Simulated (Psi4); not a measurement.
# B3LYP/6-31G(d) (Cartesian functions) run of CH4O (methanol)

What is the vertical ionisation energy of CH4O (methanol) at B3LYP/6-31G* (Cartesian functions)? 

The calculation is run with Psi4 1.11.

**What was measured.**

From NIST CCCBDB, for the gas: vertical ionisation energy 10.96 eV; dipole moment 1.7 D.

The results are compared with them further down.

## 1. The structure to begin with

CH4O: 6 atoms, total charge 0, spin state singlet. As SMILES, `CO`. Geometry: relaxed at PBE0-D4/def2-TZVP.

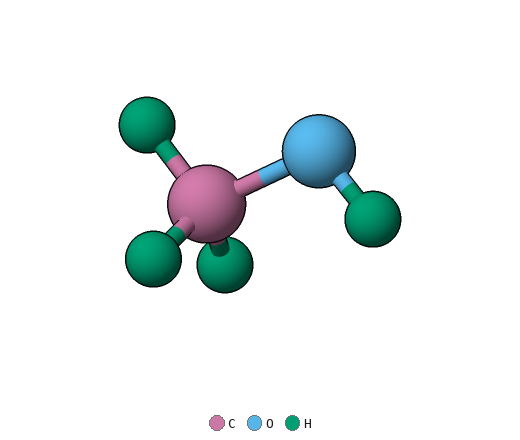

Viewed from a chosen angle; carbon pink, oxygen blue, hydrogen teal.

## 2. A single-point energy at B3LYP/6-31G(d) (Cartesian functions)

Input file ch4o.in:

```
memory 1600 mb

molecule {
  0 1
  C     -0.088400    -0.207400    -0.275700
  O     -0.165000     0.316500     1.030100
  H     -0.864700    -0.968400    -0.360900
  H      0.878800    -0.683600    -0.479200
  H     -0.272700     0.554400    -1.043400
  H      0.512100     0.988500     1.129100
  symmetry c1
}

set basis 6-31G*
set puream false
set e_convergence 1e-09
set d_convergence 1e-08
set scf_type pk
set dft_radial_points 99
set dft_spherical_points 590

E, wfn = energy("b3lyp", return_wfn=True)
oeprop(wfn, "MULLIKEN_CHARGES", "MAYER_INDICES", "DIPOLE", title="B3LYP")
```

Run with:

```
$ psi4 -i ch4o.in -o ch4o.out -n 1
```

ch4o.out (excerpt; [...] marks lines left out):

```text
[...]
  Running in c1 symmetry.
[...]
  Nuclear repulsion =   40.458002606553038
[...]
  Multiplicity = 1
[...]
  Nalpha       = 9
  Nbeta        = 9
[...]
    Number of basis functions: 38
[...]
   @RKS iter   1:  -115.54787365489325   -2.59229e-01   1.61697e-02 ADIIS/DIIS
[...]
   @RKS iter  10:  -115.71421144353651   -2.41585e-13   1.27380e-09 DIIS
[...]
    Orbital Energies [Eh]
    ---------------------
    Doubly Occupied:
       1A    -19.138304     2A    -10.222916     3A     -1.014392
       4A     -0.679830     5A     -0.504967     6A     -0.435867
       7A     -0.421339     8A     -0.328493     9A     -0.264054
[...]
  @RKS Final Energy:  -115.71421144353651
   => Energetics <=
    Nuclear Repulsion Energy =             40.4580026065530376
    One-Electron Energy =                -237.3045894691140916
    Two-Electron Energy =                  93.6873120197700757
    DFT Exchange-Correlation Energy =     -12.5549366007455347
    Empirical Dispersion Energy =           0.0000000000000000
    VV10 Nonlocal Energy =                  0.0000000000000000
    Total Energy =                       -115.7142114435365130
[...]
 Multipole Moments:
 ------------------------------------------------------------------------------------
     Multipole            Electronic (a.u.)      Nuclear  (a.u.)        Total (a.u.)
 ------------------------------------------------------------------------------------
 L = 1.  Multiply by 2.5417464519 to convert [e a0] to [Debye]
 Dipole X            :         -0.1920846            0.6406786            0.4485940
 Dipole Y            :          0.6101702           -0.3895885            0.2205817
 Dipole Z            :          1.7299488           -2.1569239           -0.4269751
 Magnitude           :                                                    0.6574197
[...]
  Mulliken Charges: (a.u.)
   Center  Symbol    Alpha    Beta     Spin     Total
       1     C     3.10187  3.10187  0.00000 -0.20374
       2     O     4.30298  4.30298  0.00000 -0.60596
       3     H     0.41959  0.41959  0.00000  0.16082
       4     H     0.43578  0.43578  0.00000  0.12844
       5     H     0.43577  0.43577  0.00000  0.12846
       6     H     0.30401  0.30401  0.00000  0.39197
   Total alpha =  9.00000, Total beta =  9.00000, Total charge =  0.00000
  Mayer Bond Indices:
[...]
```

Wall time 5.1 s (1 thread of Intel Xeon 6975P-C (Granite Rapids), shared host); peak memory 0.59 GiB.

## 3. The doublet cation at the same level

Input file calc.in:

```
memory 1.6 GB

molecule system {
  1 2
  C     -0.088400    -0.207400    -0.275700
  O     -0.165000     0.316500     1.030100
  H     -0.864700    -0.968400    -0.360900
  H      0.878800    -0.683600    -0.479200
  H     -0.272700     0.554400    -1.043400
  H      0.512100     0.988500     1.129100
  units angstrom
  symmetry c1
  no_reorient
  no_com
}

set {
  basis 6-31G*
  reference uks
  puream false
  e_convergence 1e-09
  d_convergence 1e-08
  scf_type pk
  dft_radial_points 99
  dft_spherical_points 590
  maxiter 200
}

e, wfn = energy('b3lyp', return_wfn=True)
oeprop(wfn, 'DIPOLE', 'WIBERG_LOWDIN_INDICES', 'MULLIKEN_CHARGES', title='B3LYP')
print_variables()
```

Run with:

```
$ psi4 -n 1 calc.in calc.out
```

calc.out (excerpt; [...] marks lines left out):

```text
[...]
  Running in c1 symmetry.
[...]
  Nuclear repulsion =   40.458002606553038
[...]
  Multiplicity = 2
[...]
  Nalpha       = 9
  Nbeta        = 8
[...]
    Number of basis functions: 38
[...]
   @UKS iter   1:  -115.27776946910515    1.08754e-02   8.04583e-03 DIIS/ADIIS
[...]
   @UKS iter  12:  -115.32291764623167   -2.13163e-13   1.48107e-09 DIIS
[...]
   @S^2 Observed:                7.536645784E-01
[...]
  @UKS Final Energy:  -115.32291764623167
   => Energetics <=
    Nuclear Repulsion Energy =             40.4580026065530376
    One-Electron Energy =                -230.8158331521348714
    Two-Electron Energy =                  87.2696818302321020
    DFT Exchange-Correlation Energy =     -12.2347689308819447
    Empirical Dispersion Energy =           0.0000000000000000
    VV10 Nonlocal Energy =                  0.0000000000000000
    Total Energy =                       -115.3229176462316730
[...]
 Multipole Moments:
 ------------------------------------------------------------------------------------
     Multipole            Electronic (a.u.)      Nuclear  (a.u.)        Total (a.u.)
 ------------------------------------------------------------------------------------
 L = 1.  Multiply by 2.5417464519 to convert [e a0] to [Debye]
 Dipole X            :          3.4417423           -3.0177036            0.4240387
 Dipole Y            :         -1.7505408            2.2270422            0.4765014
 Dipole Z            :        -10.8390641           11.0212607            0.1821966
 Magnitude           :                                                    0.6633687
[...]
  Mulliken Charges: (a.u.)
   Center  Symbol    Alpha    Beta     Spin     Total
       1     C     3.18238  3.14564  0.03675 -0.32802
       2     O     4.47448  3.69440  0.78008 -0.16887
       3     H     0.34331  0.34698 -0.00367  0.30971
       4     H     0.38501  0.28149  0.10352  0.33351
       5     H     0.38514  0.28105  0.10408  0.33381
       6     H     0.22969  0.25045 -0.02076  0.51987
   Total alpha =  9.00000, Total beta =  8.00000, Total charge =  1.00000
  Wiberg Bond Indices using Orthogonal Lowdin Orbitals:
[...]
```

Wall time 8.1 s (1 thread of Intel Xeon 6975P-C (Granite Rapids), shared host); peak memory 0.59 GiB.

## 4. Summary of results

At B3LYP/6-31G* (Cartesian functions):

| quantity | value |
| --- | --- |
| singlet CH4O: total energy | -115.71421 Eh |
| singlet CH4O: dipole moment | 1.67 D |
| singlet CH4O: HOMO energy | -7.19 eV |
| singlet CH4O: LUMO energy | 2.11 eV |
| singlet CH4O: HOMO–LUMO gap | 9.29 eV |
| doublet cation: total energy | -115.32292 Eh |
| doublet cation: HOMO energy (highest over α and β) | -17.95 eV |
| doublet cation: LUMO energy (lowest over α and β) | -14.07 eV |
| doublet cation: ⟨S²⟩ | 0.754 |
| vertical ionisation energy (to the doublet cation) | 10.648 eV |

In words: Removing an electron at fixed nuclei costs 10.65 eV (246 kcal/mol). −ε(HOMO) before ionisation, 7.19 eV, is 3.46 eV below this ionisation energy. The measured vertical value is 10.96 eV (NIST CCCBDB): this level is 0.31 eV (2.8 %) too low. Mulliken charges (singlet CH4O) run from -0.61 on O2 to +0.39 on H6. At B3LYP/6-31G*: Experiment gives 1.70 D for the dipole moment (NIST CCCBDB), so the computed value is 0.03 D (1.7 %) too low. Mulliken charges (doublet cation) run from -0.33 on C1 to +0.52 on H6; they depend strongly on the basis.
